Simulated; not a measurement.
Run report: WC, single-point calculation

- system: WC (P-6m2, 2 atoms in the cell)
- method: DFT PBE, scalar-relativistic, plane waves, PAW, no spin polarisation

The structure derives from an entry of the Crystallography Open Database.

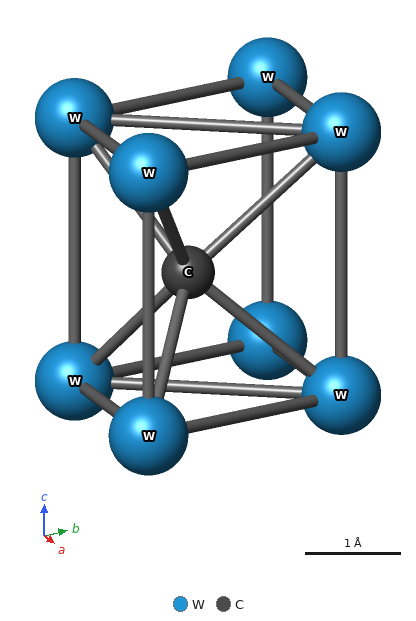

The structure (ball-and-stick view of the cell of the calculation, seen slightly off an axis). Near neighbours in the crystal (not all of them lie inside the picture): W has 6 C at 2.19 Å and 8 W at 2.83 to 2.90 Å; C has 6 W at 2.19 Å.

The input:
```yaml
crystal:
  lattice:
    - [2.9005011018, 0.0, 0.0]
    - [-1.4502505509, 2.5119076379, 0.0]
    - [0.0, 0.0, 2.828999674]
  atoms:
    - { symbol: W, position: [0.0, 0.0, 0.0] }
    - { symbol: C, position: [0.6666666667, 0.3333333333, 0.5] }
basis:
  ecutwfc: 420
kpoints:
  mp_grid: { grid: [9, 9, 6] }
hamiltonian:
  xc: pbe
scf:
  occupations: { method: gaussian, width: 0.1 }
output:
  forces: true
  stress: true
  eigenvalues: true
```

Hardware: 2 threads of Arm Neoverse V2, 24 GiB of memory available, shared host.

Launched with:
```bash
dft run input.yaml --threads 2 --pin off --max-ram 5120MiB --backend cpu --events-out ev --progress --plain --runs-dir out
```

Log:
```
Engine: dft, aarch64-unknown-linux-gnu
Pseudopotentials: kind: paw
Pseudopotential: W, paw, valence charge 14, recommended cutoff 420 eV (normal), W.paw
Pseudopotential: C, paw, valence charge 4, recommended cutoff 420 eV (normal), C.paw
Functional definition: PBE
  parameter kappa = 0.804
  parameter beta = 0.06672455060314922
  exchange = pbe_x(kappa = kappa, mu = beta*pi^2/3)
  correlation = pbe_c(beta = beta)
Crystal: 2 atoms, lattice volume = 20.611 Å³
Basis set: ecut = 420 eV, 405 PW (Γ), exchange–correlation on 40×40×40 points (8 copies of the dense FFT grid, shifted against one another)
Bands: 13, of which v1, the nominal top of the filled ones, is band 9 counted from 1 (8 counted from 0)
Symmetry: 12 space group operations
Space group: P-6m2 (ITA 187), of the structure as read, at distance tolerance 2.7e-5 Å
k-points: 48 of 486 (time reversal used)
Non-local potential: W, projectors of the file, l = 0: 3, l = 1: 2, l = 2: 2, l = 3: 1
Non-local potential: C, projectors of the file, l = 0: 2, l = 1: 2, l = 2: 1
PAW form: soft (Blöchl's): semilocal exchange-correlation on the pseudo side does not see the compensation charge
PAW one-centre angular grid: W, 590 points (default); XC on 64 Gauss nodes
PAW one-centre angular grid: C, 110 points (default); XC on 64 Gauss nodes
Initial density: superposition of atomic densities (neutral atoms: chi_scale 0, normalization atom), corrected by the library's trained network
Initial wavefunctions: pseudopotential atomic-orbital guess
Functional: x = pbe(κ = 0.804, μ = 0.2195149727645171), c = pbe(β = 0.06672455060314922)
SCF iter   1: F=—  HF=-10636.037394 eV  |F-HF|=—  |Δ(HF+E_count)|=         —  Δρ=7.03e-3  dr2=2.27e-3  ethr=1.77e-3  ⟨swp⟩=5.1  Hψ=3046  notcnv=0
preconditioner: auto → none  [metal: Δε(μ)=0.007 eV  Ē_g=10.160 eV  σ=0.100 eV  W_gap=0.04  n_scr=8 (ndim 8)  ℏωp=25.9 eV  f_vac=0.000  D(μ)=0.76/eV (n_scr^D=8)  sad-step TF]
SCF iter   2: F=—  HF=-10636.040020 eV  |F-HF|=—  |Δ(HF+E_count)|=   2.63e-3  Δρ=4.10e-3  dr2=8.33e-4  ethr=1.26e-5  ⟨swp⟩=2.0  Hψ=1198  notcnv=0
SCF iter   3: F=—  HF=-10636.041091 eV  |F-HF|=—  |Δ(HF+E_count)|=   1.07e-3  Δρ=3.87e-4  dr2=2.54e-5  ethr=4.63e-6  ⟨swp⟩=2.2  Hψ=904  notcnv=0
SCF iter   4: F=—  HF=-10636.041082 eV  |F-HF|=—  |Δ(HF+E_count)|=   9.00e-6  Δρ=1.39e-4  dr2=2.07e-6  ethr=1.41e-7  ⟨swp⟩=2.8  Hψ=1060  notcnv=0
SCF iter   5: F=—  HF=-10636.041082 eV  |F-HF|=—  |Δ(HF+E_count)|=   3.84e-7  Δρ=2.54e-5  dr2=1.02e-7  ethr=1.15e-8  ⟨swp⟩=2.0  Hψ=1008  notcnv=0
SCF iter   6: F=-10636.041082 eV  HF=-10636.041082 eV  |F-HF|=3.59e-9  |Δ(HF+E_count)|=   3.64e-8  Δρ=5.69e-6  dr2=5.73e-9  ethr=5.56e-10  ⟨swp⟩=4.1  Hψ=2125  notcnv=0
SCF 1 converged in 6 iterations: F = -10636.041082 eV  dr2 = 5.73e-9
  greatest PAW one-centre occupation: 1.000 electrons in one spin orbital (limit 2), on the W atom at site 0 (counted from 0), in its partial waves of l = 0
```

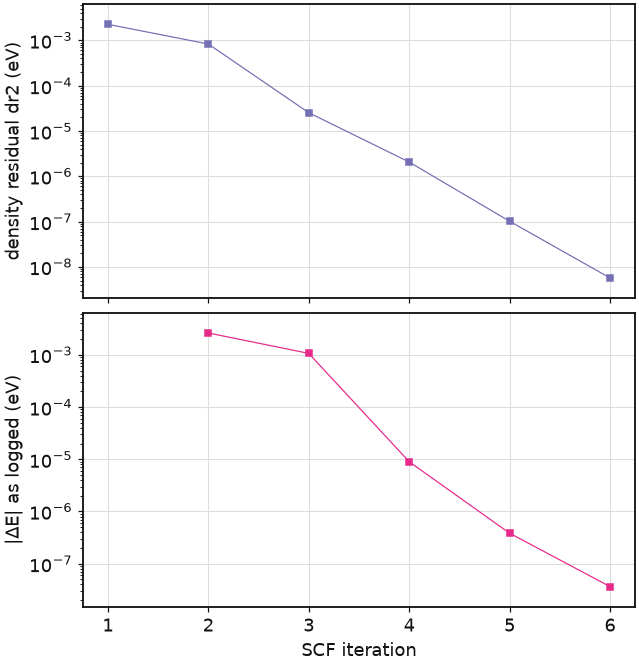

Convergence of the self-consistent field: density residual dr2 and size of the energy change against the SCF iteration. The residual falls at every step.

```
SCF converged after 6 iterations
Free energy (F): -10636.041082 eV
Harris-Foulkes:  -10636.041082 eV  (|F-HF|=3.59e-9)
Internal energy: -10636.037329 eV  (E = F + TS)
E sigma→0 (E₀):  -10636.039205 eV
Entropy (-TS):   -0.003753 eV (-1.877 meV/atom)
Fermi energy:    20.772763 eV
--- Per-component energies (eV) ---
  E_band       = -55.704996
  E_kinetic    = 542.691472
  E_local      = -659.785464  (includes V_loc(G=0)·N_el)
  E_nonlocal   = 25.509887
  E_hartree    = 233.875491
  E_xc         = -316.794169
  E_vxc        = -300.758689  (∫ρ·V_xc dr)
  E_paw        = -8661.207719  (= ΣΔE_a)
  E_vpaw       = -131.111407  (= ΣTr[D̂ρ^β])
  E_aug_tail   = -0.000061  (compensation charges beyond the density's cutoff)
  E_ewald      = -1800.326764
  E_smearing   = -0.003753  (= −TS)
  E_closure    = 0.000000  (closes the sum)
  Σ components = -10636.041082   (vs F -10636.041082, Δ=0.00e0)
--- Forces (eV/Å), atoms counted from 1 ---
  atom   1  W     -0.00000000     0.00000000     0.00000000
  atom   2  C     -0.00000000     0.00000000     0.00000000
  max |Σ_I F_I| component: 6.85e-16 eV/Å
--- Stress (GPa, compression-positive) ---
        8.981537       0.000000      -0.000000
        0.000000       8.981537       0.000000
       -0.000000       0.000000       7.952091
  P = ⅓ Tr σ = 8.6384 GPa (86.384 kbar)
--- Band table (eV; the first three rows and the last of 48) ---
  k-point 0: bands = ["-53.1681", "-17.1913", "-17.0759", "-17.0759", "6.2468", "16.3952", "17.3767", "17.3767", "20.8350", "24.0132", "24.0132", "26.3993", "26.3993"]
  k-point 1: bands = ["-53.1574", "-17.3907", "-17.0586", "-17.0586", "6.9118", "15.9266", "17.6767", "17.6767", "20.9935", "22.3718", "22.3718", "27.0106", "27.0106"]
  k-point 2: bands = ["-53.1361", "-17.7727", "-17.0237", "-17.0237", "8.6234", "13.9699", "18.3633", "18.3633", "20.6508", "20.6508", "22.8329", "26.1171", "26.1171"]
  k-point 47: bands = ["-53.0589", "-17.7571", "-17.5833", "-17.5302", "9.7445", "13.4690", "15.3216", "19.1361", "20.1016", "25.1931", "27.1987", "28.4154", "29.9823"]
```

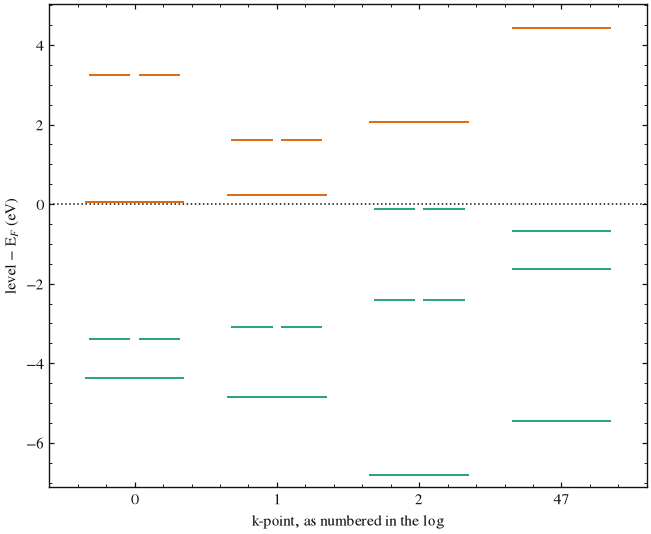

Kohn–Sham levels near the Fermi level (dotted) at the few k-points that the log prints; levels within 0.02 eV of each other stand side by side. The system is metallic on the full mesh.

Key numbers:

| quantity | value |
| --- | --- |
| outcome | converged |
| space group (tolerance 0.01 Å) | P-6m2 (187) |
| electrons treated | 18 |
| free energy | −10636.0411 eV |
| Fermi energy | 20.773 eV |
| gap on the k-point mesh | none (metallic) |
| pressure | 8.64 GPa |
| largest force (length of the vector) | under 0.001 eV/Å |
| wall time | 0.62 s (CPU time 1.1 s) |
| peak memory | 0.27 GiB |

Notes:

Spin–orbit coupling is left out, which matters for W. The cell is under a pressure of 8.6 GPa at this level, so it is not at its equilibrium volume.
